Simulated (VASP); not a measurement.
# Electronic density of states of Al₂Cu

Al₂Cu (space group I4/mcm, No. 140); a = 6.020 Å and c = 4.786 Å. Computed with PBEsol in VASP (a plane-wave cutoff of 450 eV and 12 × 12 × 12 k-points). The cell was relaxed with PBEsol. Zero is the Fermi level.

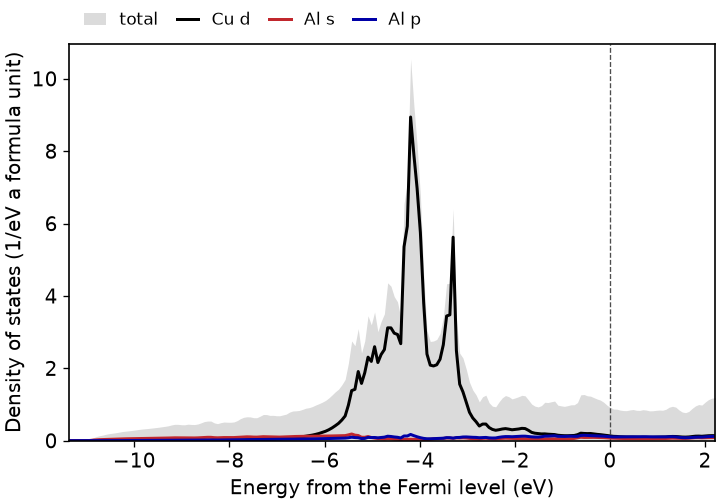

At the Fermi level there are 0.91 states per eV and formula unit. The filled states reach without a break from zero down to about −10.9 eV and hold 17 electrons a formula unit; taken together they are mostly Cu d (about 55 %). The curves by orbital and the shares of the total count only what lies inside spheres round the atoms; the rest lies between them.

The run (VASP, SCF and DOS, PBEsol, Al2Cu, 6 atoms, k-mesh 12×12×12, cutoff 450 eV) took 2.4 min on 2 MPI ranks of Intel Xeon 6975P-C (Granite Rapids), shared host.
